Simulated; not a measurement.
# AlBClH₃N₂: single points with varied inputs

How do the results and run time of AlBClH₃N₂ respond when the settings are drawn wide?

Program: an electronic-structure code, Gaussian basis. Level of theory: the settings change from run to run. These are calculated values, not measurements.

**1. The molecule**

The structure was relaxed beforehand with PBE0-D4 in a triple-zeta def2 set.

8 atoms, charge 0, spin multiplicity 1.

Atoms are counted from 1 here; the program's logs count them from 0.

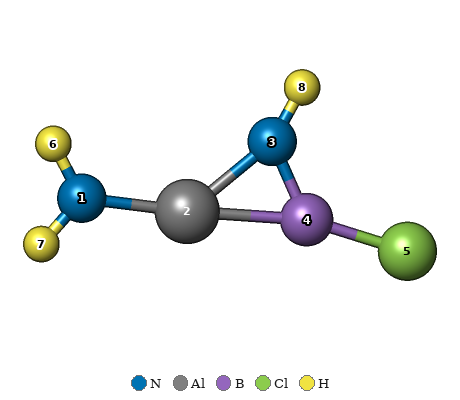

The structure; nitrogen blue, aluminium grey, boron purple, chlorine green, hydrogen yellow; atoms are numbered from 1 in the order of the file.

**2. wB97M-V/def2-mTZVPP**

Set apart from the defaults: charge +1, multiplicity 2, coordinates scaled by 1.12, relativity set to scalar.

in.yaml reads:

```yaml
crystal:
  periodic: [false, false, false]
  atoms:
    - {symbol: N, position_ang: [-0.523375, 2.177685, 0.560946]}
    - {symbol: Al, position_ang: [0.140676, 0.327223, 0.436036]}
    - {symbol: N, position_ang: [-0.077108, -1.154891, -0.936422]}
    - {symbol: B, position_ang: [0.829592, -1.767907, 0.187566]}
    - {symbol: Cl, position_ang: [1.641790, -3.538395, 0.367024]}
    - {symbol: H, position_ang: [-1.177458, 2.683258, -0.206881]}
    - {symbol: H, position_ang: [-0.301840, 2.881632, 1.413103]}
    - {symbol: H, position_ang: [-0.429125, -1.672557, -1.883978]}
basis:
  gaussian: {orbitals: def2-mTZVPP}
total_charge: 1
magnetization: {spin_polarized: true, initial_magnetization: 1}
hamiltonian: {xc: {name: wB97M-V}, pseudopotentials: {relativity: scalar}}
output: {forces: true}
```

The run is started by

```bash
> dft run in.yaml --threads 2 --pin off --events-out ev --progress --plain --max-ram 4352MiB
```

Log:

```text
Functional definition: wB97M-V
  name "wB97M-V"
  cite "Mardirossian & Head-Gordon, J. Chem. Phys. 144, 214110 (2016) doi:10.1063/1.4952647"
  cite "Becke, J. Chem. Phys. 107, 8554 (1997) doi:10.1063/1.475007"
  cite "Vydrov & Van Voorhis, J. Chem. Phys. 133, 244103 (2010) doi:10.1063/1.3521275"
  # Of w^i u^j: cxij and so on, Table III.
  parameter omega = 0.3/bohr
  parameter cx = 0.15
  parameter cx01 = 1.007
  parameter cx10 = 0.259
  parameter css00 = 0.443
  parameter css04 = -1.437
  parameter css10 = -4.535
  parameter css20 = -3.390
  parameter css43 = 4.278
  parameter cos00 = 1.000
  parameter cos10 = 1.358
  parameter cos20 = 2.924
  parameter cos21 = -8.812
  parameter cos60 = -1.390
  parameter cos61 = 9.142
  parameter b = 6.0
  parameter c = 0.01
  gx(w, u) = 1 - cx + cx01*u + cx10*w
  gss(w, u) = css00 + css04*u^4 + css10*w + css20*w^2 + css43*w^4*u^3
  gos(w, u) = cos00 + cos10*w + (cos20 + cos21*u)*w^2 + (cos60 + cos61*u)*w^6
  exchange = spin_sum(e_x_unif_sr(omega)*gx(b97_w, b97_u_x)) + cx*exact_x_sr(omega) + exact_x_lr(omega)
  correlation = spin_sum(e_c_pw_mod_same_spin*gss(b97_w, b97_u_same))
      + integral(e_c_pw_mod_opposite_spin*gos(b97_w_opposite, b97_u_opposite)) + vv10(b, c)
1149 factors; their error is unknown
291 factors; integrals over basis functions are off by at most 1.4e-5 eV
mean field evaluation 1: about -22846.2504 eV, gradient 6.1e1 eV
mean field evaluation 2: about -22820.5573 eV, gradient 8.9e1 eV
mean field evaluation 4: about -22861.2198 eV, gradient 6.8e0 eV
mean field evaluation 8: about -22861.4449 eV, gradient 2.7e-1 eV
mean field evaluation 16: about -22861.5010 eV, gradient 2.8e-3 eV
mean field evaluation 32: about -22861.5010 eV, gradient 2.8e-5 eV
mean field -22861.50096337 eV, -840.1446643220 hartree, gradient 1.1e-6 eV, S^2 0.753547; 6 other end points of the search recorded, 0 dependent functions left out
the calculation of the forces begins
reference -22861.50100995 eV, -840.1446660336 hartree; 26, 25 occupied and 105, 106 virtual orbitals, 1149 factors
Total energy: -22861.50100995 eV, -840.1446660336 hartree
Relativity: scalar
Atom 0 at    -0.523375     2.177685     0.560946 Å, force     0.207044     0.245691     0.517935 eV/Å
Atom 1 at     0.140676     0.327223     0.436036 Å, force    -2.497966     2.544580    -2.517580 eV/Å
Atom 2 at    -0.077108    -1.154891    -0.936422 Å, force     3.075267    -1.150353     4.440149 eV/Å
Atom 3 at     0.829592    -1.767907     0.187566 Å, force    -1.844025    -2.839169    -5.053196 eV/Å
Atom 4 at     1.641790    -3.538395     0.367024 Å, force    -1.539291     3.984968     0.086315 eV/Å
Atom 5 at    -1.177458     2.683258    -0.206881 Å, force     2.175402    -1.928803     2.386392 eV/Å
Atom 6 at    -0.301840     2.881632     1.413103 Å, force    -0.677222    -2.442697    -2.801654 eV/Å
Atom 7 at    -0.429125    -1.672557    -1.883978 Å, force     1.100791     1.585784     2.941638 eV/Å
Dipole moment:    -0.306691     0.893472     0.084413 e Å
```

Wall time 53 s (2 threads of Arm Neoverse V2, shared host); peak memory 0.75 GiB.

Largest force 6.082 eV/Å, ⟨S²⟩ 0.754.

**3. B97/aug-cc-pVDZ**

in.yaml reads:

```yaml
crystal:
  periodic: [false, false, false]
  atoms:
    - {symbol: N, position_ang: [-0.467299, 1.944361, 0.500845]}
    - {symbol: Al, position_ang: [0.125603, 0.292164, 0.389318]}
    - {symbol: N, position_ang: [-0.068847, -1.031152, -0.836091]}
    - {symbol: B, position_ang: [0.740707, -1.578489, 0.167470]}
    - {symbol: Cl, position_ang: [1.465884, -3.159281, 0.327700]}
    - {symbol: H, position_ang: [-1.051302, 2.395766, -0.184715]}
    - {symbol: H, position_ang: [-0.269500, 2.572886, 1.261699]}
    - {symbol: H, position_ang: [-0.383148, -1.493355, -1.682124]}
basis:
  gaussian: {orbitals: aug-cc-pVDZ}
hamiltonian: {xc: {name: B97}}
```

The command is unchanged.

Log:

```text
Functional definition: B97
  name "B97"
  cite "Becke, J. Chem. Phys. 107, 8554 (1997) doi:10.1063/1.475007"
  parameter cx = 0.1943
  parameter cx0 = 0.8094
  parameter cx1 = 0.5073
  parameter cx2 = 0.7481
  parameter css0 = 0.1737
  parameter css1 = 2.3487
  parameter css2 = -2.4868
  parameter cos0 = 0.9454
  parameter cos1 = 0.7471
  parameter cos2 = -4.5961
  exchange = spin_sum(e_x_unif_s*poly(b97_u_x, cx0, cx1, cx2)) + cx*exact_x
  correlation = spin_sum(e_c_pw_same_spin*poly(b97_u_same, css0, css1, css2))
      + integral(e_c_pw_opposite_spin*poly(b97_u_opposite, cos0, cos1, cos2))
1521 factors; their error is unknown
mean field evaluation 1: about -22804.7617 eV, gradient 9.5e1 eV
mean field evaluation 2: about -22754.5593 eV, gradient 1.6e2 eV
mean field evaluation 4: about -22823.0958 eV, gradient 2.0e1 eV
mean field evaluation 8: about -22823.9768 eV, gradient 2.4e-1 eV
mean field evaluation 16: about -22824.0620 eV, gradient 9.7e-5 eV
mean field -22824.06197105 eV, -838.7688067313 hartree, gradient 2.5e-5 eV, S^2 0.000000; 0 other end points of the search recorded, 0 dependent functions left out
reference -22824.06201684 eV, -838.7688084140 hartree; 26, 26 occupied and 124, 124 virtual orbitals, 1521 factors
Total energy: -22824.06201684 eV, -838.7688084140 hartree
```

Wall time 6.5 s (2 threads of Arm Neoverse V2, shared host).

**4. wB97/aug-cc-pVDZ**

This run has coordinates scaled by 1.25, density fitting with def2-universal-jkfit, relativity set to scalar, high accuracy, the search for lower states set to full.

in.yaml reads:

```yaml
crystal:
  periodic: [false, false, false]
  atoms:
    - {symbol: N, position_ang: [-0.584124, 2.430452, 0.626056]}
    - {symbol: Al, position_ang: [0.157004, 0.365204, 0.486647]}
    - {symbol: N, position_ang: [-0.086058, -1.288940, -1.045114]}
    - {symbol: B, position_ang: [0.925884, -1.973111, 0.209337]}
    - {symbol: Cl, position_ang: [1.832355, -3.949101, 0.409625]}
    - {symbol: H, position_ang: [-1.314127, 2.994707, -0.230894]}
    - {symbol: H, position_ang: [-0.336875, 3.216107, 1.577124]}
    - {symbol: H, position_ang: [-0.478934, -1.866693, -2.102655]}
basis:
  gaussian: {orbitals: aug-cc-pVDZ, fitting: {mean_field: def2-universal-jkfit}}
hamiltonian: {xc: {name: wB97}, pseudopotentials: {relativity: scalar}}
accuracy: high
scf: {lower_state_search: full}
output: {forces: true}
```

Launched as before.

Log:

```text
Functional definition: wB97
  name "wB97"
  cite "Chai & Head-Gordon, J. Chem. Phys. 128, 084106 (2008) doi:10.1063/1.2834918"
  cite "Becke, J. Chem. Phys. 107, 8554 (1997) doi:10.1063/1.475007"
  parameter omega = 0.4/bohr
  parameter cx1 = 1.13116
  parameter cx2 = -2.74915
  parameter cx3 = 12.0900
  parameter cx4 = -5.71642
  parameter css1 = -2.55352
  parameter css2 = 11.8926
  parameter css3 = -26.9452
  parameter css4 = 17.0927
  parameter cos1 = 3.99051
  parameter cos2 = -17.0066
  parameter cos3 = 1.07292
  parameter cos4 = 8.88211
  # The coefficients of nought are those of the uniform gas.
  exchange = spin_sum(e_x_unif_sr(omega)*poly(b97_u_x, 1, cx1, cx2, cx3, cx4)) + exact_x_lr(omega)
  correlation = spin_sum(e_c_pw_same_spin*poly(b97_u_same, 1, css1, css2, css3, css4))
      + integral(e_c_pw_opposite_spin*poly(b97_u_opposite, 1, cos1, cos2, cos3, cos4))
539 factors; integrals over basis functions are off by at most 3.7e-1 eV
539 factors; integrals over basis functions are off by at most 1.4e-2 eV
mean field evaluation 1: about -22852.8174 eV, gradient 7.0e1 eV
mean field evaluation 2: about -22852.8206 eV, gradient 7.0e1 eV
mean field evaluation 4: about -22864.2964 eV, gradient 1.1e1 eV
mean field evaluation 8: about -22864.7505 eV, gradient 2.3e-1 eV
mean field evaluation 16: about -22864.7501 eV, gradient 6.2e-4 eV
mean field -22864.75011875 eV, -840.2640685796 hartree, gradient 2.3e-8 eV, S^2 0.000000; 0 other end points of the search recorded, 0 dependent functions left out
the calculation of the forces begins
reference -22864.75011622 eV, -840.2640684867 hartree; 26, 26 occupied and 124, 124 virtual orbitals, 539 factors
Total energy: -22864.75011622 eV, -840.2640684867 hartree
Relativity: scalar
Atom 0 at    -0.584124     2.430452     0.626056 Å, force    -0.638329     1.926976     0.220762 eV/Å
Atom 1 at     0.157004     0.365204     0.486647 Å, force    -0.964293    -0.131673    -1.726057 eV/Å
Atom 2 at    -0.086058    -1.288940    -1.045114 Å, force     2.001050    -2.566831     1.660458 eV/Å
Atom 3 at     0.925884    -1.973111     0.209337 Å, force    -2.644011     0.939114    -3.854417 eV/Å
Atom 4 at     1.832355    -3.949101     0.409625 Å, force    -1.607025     3.639723    -0.262267 eV/Å
Atom 5 at    -1.314127     2.994707    -0.230894 Å, force     3.264767    -2.520750     3.834497 eV/Å
Atom 6 at    -0.336875     3.216107     1.577124 Å, force    -1.124271    -3.495099    -4.272147 eV/Å
Atom 7 at    -0.478934    -1.866693    -2.102655 Å, force     1.712112     2.208540     4.399170 eV/Å
Dipole moment:    -0.289158     0.858002     0.090166 e Å
```

Run time: 29 s. Hardware: 2 threads of Arm Neoverse V2, shared host; peak memory 0.57 GiB.

Largest force 5.633 eV/Å, dipole 4.37 D.

**5. RPA/def2-TZVPP**

Set apart from the defaults: charge +1, multiplicity 2, finite nuclei, correlated electrons set to outside_noble_gas.

in.yaml reads:

```yaml
crystal:
  periodic: [false, false, false]
  atoms:
    - {symbol: N, position_ang: [-0.467299, 1.944361, 0.500845]}
    - {symbol: Al, position_ang: [0.125603, 0.292164, 0.389318]}
    - {symbol: N, position_ang: [-0.068847, -1.031152, -0.836091]}
    - {symbol: B, position_ang: [0.740707, -1.578489, 0.167470]}
    - {symbol: Cl, position_ang: [1.465884, -3.159281, 0.327700]}
    - {symbol: H, position_ang: [-1.051302, 2.395766, -0.184715]}
    - {symbol: H, position_ang: [-0.269500, 2.572886, 1.261699]}
    - {symbol: H, position_ang: [-0.383148, -1.493355, -1.682124]}
basis:
  gaussian: {orbitals: def2-TZVPP, nuclear_model: gaussian}
total_charge: 1
magnetization: {spin_polarized: true, initial_magnetization: 1}
hamiltonian: {xc: {name: r2SCAN}}
correlation: {method: rpa, electrons: outside_noble_gas}
```

Same command.

Log:

```text
Functional definition: r2SCAN
  name "r2SCAN"
  cite "Furness, Kaplan, Ning, Perdew & Sun, J. Phys. Chem. Lett. 11, 8208 (2020) doi:10.1021/acs.jpclett.0c02405"
  cite "Furness, Kaplan, Ning, Perdew & Sun, J. Phys. Chem. Lett. 11, 9248 (2020) doi:10.1021/acs.jpclett.0c03077"
  parent r2scan
  parameter k0 = 0.174
  parameter k1 = 0.065
  parameter a1 = 4.9479
  exchange = r2scan_x(k0 = k0, k1 = k1, a1 = a1)
  correlation = r2scan_c
1321 factors; integrals over basis functions are off by at most 8.1e-4 eV
mean field evaluation 1: about -22787.7443 eV, gradient 8.7e1 eV
mean field evaluation 2: about -22787.7445 eV, gradient 8.7e1 eV
mean field evaluation 4: about -22812.6785 eV, gradient 2.7e1 eV
mean field evaluation 8: about -22817.4594 eV, gradient 3.0e0 eV
mean field evaluation 16: about -22817.5162 eV, gradient 1.2e-2 eV
mean field evaluation 32: about -22817.5040 eV, gradient 6.1e-1 eV
mean field evaluation 64: about -22768.6171 eV, gradient 5.1e1 eV
mean field -22817.51620892 eV, -838.5282544098 hartree, gradient 3.5e-6 eV, S^2 0.755105; 3 other end points of the search recorded, 0 dependent functions left out
13 core orbitals not correlated: weight in the atoms' cores, before any rotation towards them, 1.000 or more for the frozen orbitals, at most 0.000 for the correlated occupied ones
reference -22765.13319971 eV, -836.6032143277 hartree; 13, 12 occupied and 193, 194 virtual orbitals, 1321 factors
Total energy: -22796.62359160 eV, -837.7604648848 hartree
```

Wall time 24 s (2 threads of Arm Neoverse V2, shared host); peak memory 0.67 GiB.

⟨S²⟩ 0.755.

**6. wB97/cc-pVTZ**

Options: relativity set to scalar.

in.yaml, as its differences from that of step 5:

```diff
@@ -12,6 +12,4 @@
 basis:
-  gaussian: {orbitals: def2-TZVPP, nuclear_model: gaussian}
-total_charge: 1
-magnetization: {spin_polarized: true, initial_magnetization: 1}
-hamiltonian: {xc: {name: r2SCAN}}
-correlation: {method: rpa, electrons: outside_noble_gas}
+  gaussian: {orbitals: cc-pVTZ}
+hamiltonian: {xc: {name: wB97}, pseudopotentials: {relativity: scalar}}
+output: {forces: true}
```

Same command.

Log:

```text
Functional definition: wB97
  name "wB97"
  cite "Chai & Head-Gordon, J. Chem. Phys. 128, 084106 (2008) doi:10.1063/1.2834918"
  cite "Becke, J. Chem. Phys. 107, 8554 (1997) doi:10.1063/1.475007"
  parameter omega = 0.4/bohr
  parameter cx1 = 1.13116
  parameter cx2 = -2.74915
  parameter cx3 = 12.0900
  parameter cx4 = -5.71642
  parameter css1 = -2.55352
  parameter css2 = 11.8926
  parameter css3 = -26.9452
  parameter css4 = 17.0927
  parameter cos1 = 3.99051
  parameter cos2 = -17.0066
  parameter cos3 = 1.07292
  parameter cos4 = 8.88211
  # The coefficients of nought are those of the uniform gas.
  exchange = spin_sum(e_x_unif_sr(omega)*poly(b97_u_x, 1, cx1, cx2, cx3, cx4)) + exact_x_lr(omega)
  correlation = spin_sum(e_c_pw_same_spin*poly(b97_u_same, 1, css1, css2, css3, css4))
      + integral(e_c_pw_opposite_spin*poly(b97_u_opposite, 1, cos1, cos2, cos3, cos4))
1288 factors; their error is unknown
377 factors; integrals over basis functions are off by at most 4.3e-5 eV
mean field evaluation 1: about -22865.2233 eV, gradient 6.9e1 eV
mean field evaluation 2: about -22865.0401 eV, gradient 6.9e1 eV
mean field evaluation 4: about -22874.5038 eV, gradient 2.7e0 eV
mean field evaluation 8: about -22874.5291 eV, gradient 7.7e-2 eV
mean field evaluation 16: about -22874.5009 eV, gradient 1.0e-4 eV
mean field -22874.50088057 eV, -840.6224024672 hartree, gradient 3.8e-5 eV, S^2 0.000000; 0 other end points of the search recorded, 0 dependent functions left out
the calculation of the forces begins
reference -22874.50086904 eV, -840.6224020435 hartree; 26, 26 occupied and 174, 174 virtual orbitals, 1288 factors
Total energy: -22874.50086904 eV, -840.6224020435 hartree
Relativity: scalar
Atom 0 at    -0.467299     1.944361     0.500845 Å, force    -0.014126     0.100069     0.043885 eV/Å
Atom 1 at     0.125603     0.292164     0.389318 Å, force     0.085008    -0.187510     0.017479 eV/Å
Atom 2 at    -0.068847    -1.031152    -0.836091 Å, force    -0.194217    -0.101914    -0.397254 eV/Å
Atom 3 at     0.740707    -1.578489     0.167470 Å, force     0.020901     0.304736     0.240064 eV/Å
Atom 4 at     1.465884    -3.159281     0.327700 Å, force     0.052928    -0.140367    -0.004455 eV/Å
Atom 5 at    -1.051302     2.395766    -0.184715 Å, force     0.037216    -0.016434     0.051989 eV/Å
Atom 6 at    -0.269500     2.572886     1.261699 Å, force    -0.027058     0.001305    -0.045022 eV/Å
Atom 7 at    -0.383148    -1.493355    -1.682124 Å, force     0.039347     0.040115     0.093315 eV/Å
Dipole moment:    -0.349078     0.689820    -0.125466 e Å
```

Wall time 8 s (2 threads of Arm Neoverse V2, shared host).

Largest force 0.454 eV/Å, dipole 3.76 D.

**7. revPBE/def2-SVPD**

This run has atoms shaken by 0.15 Å, D3(BJ) dispersion.

in.yaml reads:

```yaml
crystal:
  periodic: [false, false, false]
  atoms:
    - {symbol: N, position_ang: [-0.223293, 2.167146, 0.526868]}
    - {symbol: Al, position_ang: [0.063833, 0.457219, 0.403489]}
    - {symbol: N, position_ang: [-0.269492, -1.179501, -0.891572]}
    - {symbol: B, position_ang: [0.808382, -1.681814, 0.294772]}
    - {symbol: Cl, position_ang: [1.342994, -3.028525, 0.298794]}
    - {symbol: H, position_ang: [-1.116648, 2.517682, -0.011267]}
    - {symbol: H, position_ang: [0.076891, 2.582421, 1.508562]}
    - {symbol: H, position_ang: [-0.374139, -1.507071, -1.840286]}
basis:
  gaussian: {orbitals: def2-SVPD}
hamiltonian: {xc: {name: revPBE}, dispersion: d3bj}
output: {forces: true}
```

Same command.

Log:

```text
Functional definition: revPBE
  name "revPBE"
  cite "Zhang & Yang, Phys. Rev. Lett. 80, 890 (1998) doi:10.1103/PhysRevLett.80.890"
  cite "Perdew, Burke & Ernzerhof, Phys. Rev. Lett. 77, 3865 (1996) doi:10.1103/PhysRevLett.77.3865"
  parameter kappa = 1.245
  parameter beta = 0.06672455060314922
  exchange = pbe_x(kappa = kappa, mu = beta*pi^2/3)
  correlation = pbe_c(beta = beta)
1206 factors; their error is unknown
mean field evaluation 1: about -22789.9266 eV, gradient 9.4e1 eV
mean field evaluation 2: about -22638.3995 eV, gradient 2.0e2 eV
mean field evaluation 4: about -22802.6710 eV, gradient 5.8e1 eV
mean field evaluation 8: about -22810.5251 eV, gradient 6.2e-1 eV
mean field evaluation 16: about -22810.4607 eV, gradient 3.1e-3 eV
mean field -22810.46069897 eV, -838.2689692015 hartree, gradient 5.5e-5 eV, S^2 0.000000; 0 other end points of the search recorded, 0 dependent functions left out
the calculation of the forces begins
reference -22810.46077138 eV, -838.2689718628 hartree; 26, 26 occupied and 109, 109 virtual orbitals, 1206 factors
Total energy: -22810.84263808 eV, -838.2830052050 hartree
Atom 0 at    -0.223293     2.167146     0.526868 Å, force    -1.237649     2.314336     0.952819 eV/Å
Atom 1 at     0.063833     0.457219     0.403489 Å, force     0.695446    -5.351461    -1.678993 eV/Å
Atom 2 at    -0.269492    -1.179501    -0.891572 Å, force     2.615199     2.345378     4.879051 eV/Å
Atom 3 at     0.808382    -1.681814     0.294772 Å, force    -8.816840    15.615104    -3.301107 eV/Å
Atom 4 at     1.342994    -3.028525     0.298794 Å, force     6.096012   -13.859578     0.645007 eV/Å
Atom 5 at    -1.116648     2.517682    -0.011267 Å, force     2.093551    -0.075974     1.809289 eV/Å
Atom 6 at     0.076891     2.582421     1.508562 Å, force    -1.360467    -0.376919    -2.614333 eV/Å
Atom 7 at    -0.374139    -1.507071    -1.840286 Å, force    -0.085252    -0.610886    -0.691734 eV/Å
Dipole moment:    -0.067387     0.335619     0.107222 e Å
```

Run time: 2.2 s. Hardware: 2 threads of Arm Neoverse V2, shared host.

Largest force 18.234 eV/Å, dipole 1.72 D.

**8. wB97X/6-31G***

Options: multiplicity 3, density fitting with cc-pVTZ-jkfit.

in.yaml reads:

```yaml
crystal:
  periodic: [false, false, false]
  atoms:
    - {symbol: N, position_ang: [-0.467299, 1.944361, 0.500845]}
    - {symbol: Al, position_ang: [0.125603, 0.292164, 0.389318]}
    - {symbol: N, position_ang: [-0.068847, -1.031152, -0.836091]}
    - {symbol: B, position_ang: [0.740707, -1.578489, 0.167470]}
    - {symbol: Cl, position_ang: [1.465884, -3.159281, 0.327700]}
    - {symbol: H, position_ang: [-1.051302, 2.395766, -0.184715]}
    - {symbol: H, position_ang: [-0.269500, 2.572886, 1.261699]}
    - {symbol: H, position_ang: [-0.383148, -1.493355, -1.682124]}
basis:
  gaussian: {orbitals: "6-31G*", fitting: {mean_field: cc-pVTZ-jkfit}}
magnetization: {spin_polarized: true, initial_magnetization: 2}
hamiltonian: {xc: {name: wB97X}}
output: {forces: true}
```

Same command.

Log:

```text
Functional definition: wB97X
  name "wB97X"
  cite "Chai & Head-Gordon, J. Chem. Phys. 128, 084106 (2008) doi:10.1063/1.2834918"
  cite "Becke, J. Chem. Phys. 107, 8554 (1997) doi:10.1063/1.475007"
  parameter omega = 0.3/bohr
  parameter cx = 0.157706
  parameter cx1 = 0.726479
  parameter cx2 = 1.04760
  parameter cx3 = -5.70635
  parameter cx4 = 13.2794
  parameter css1 = -4.33879
  parameter css2 = 18.2308
  parameter css3 = -31.7430
  parameter css4 = 17.2901
  parameter cos1 = 2.37031
  parameter cos2 = -11.3995
  parameter cos3 = 6.58405
  parameter cos4 = -3.78132
  # The coefficients of nought are those of the uniform gas.
  exchange = spin_sum(e_x_unif_sr(omega)*poly(b97_u_x, 1 - cx, cx1, cx2, cx3, cx4)) + cx*exact_x_sr(omega)
      + exact_x_lr(omega)
  correlation = spin_sum(e_c_pw_same_spin*poly(b97_u_same, 1, css1, css2, css3, css4))
      + integral(e_c_pw_opposite_spin*poly(b97_u_opposite, 1, cos1, cos2, cos3, cos4))
569 factors; integrals over basis functions are off by at most 1.8e-1 eV
569 factors; integrals over basis functions are off by at most 5.8e-7 eV
mean field evaluation 1: about -22812.0809 eV, gradient 4.5e1 eV
mean field evaluation 2: about -22810.3563 eV, gradient 5.0e1 eV
mean field evaluation 4: about -22820.9311 eV, gradient 1.8e0 eV
mean field evaluation 8: about -22821.0078 eV, gradient 1.8e-1 eV
mean field evaluation 16: about -22821.0096 eV, gradient 5.7e-4 eV
mean field evaluation 32: about -22820.8792 eV, gradient 1.1e0 eV
mean field -22821.00959252 eV, -838.6566338892 hartree, gradient 2.2e-6 eV, S^2 2.005920; 2 other end points of the search recorded, 0 dependent functions left out
the calculation of the forces begins
reference -22821.00956952 eV, -838.6566330440 hartree; 27, 25 occupied and 62, 64 virtual orbitals, 569 factors
Total energy: -22821.00956952 eV, -838.6566330440 hartree
Atom 0 at    -0.467299     1.944361     0.500845 Å, force    -0.667139     0.478964    -0.808175 eV/Å
Atom 1 at     0.125603     0.292164     0.389318 Å, force    -0.577700     3.719830     1.536526 eV/Å
Atom 2 at    -0.068847    -1.031152    -0.836091 Å, force     1.274827    -0.209209     2.023023 eV/Å
Atom 3 at     0.740707    -1.578489     0.167470 Å, force     0.037145    -4.508764    -2.988498 eV/Å
Atom 4 at     1.465884    -3.159281     0.327700 Å, force     0.076952     0.070372     0.178494 eV/Å
Atom 5 at    -1.051302     2.395766    -0.184715 Å, force    -0.309471     0.342533    -0.293460 eV/Å
Atom 6 at    -0.269500     2.572886     1.261699 Å, force     0.168187    -0.063404     0.242549 eV/Å
Atom 7 at    -0.383148    -1.493355    -1.682124 Å, force    -0.002801     0.169677     0.109540 eV/Å
Dipole moment:    -0.275390    -0.021895    -0.481978 e Å
```

Run time: 13 s. Hardware: 2 threads of Arm Neoverse V2, shared host.

Largest force 5.409 eV/Å, dipole 2.67 D, ⟨S²⟩ 2.006.

[end of part 1 of 2]
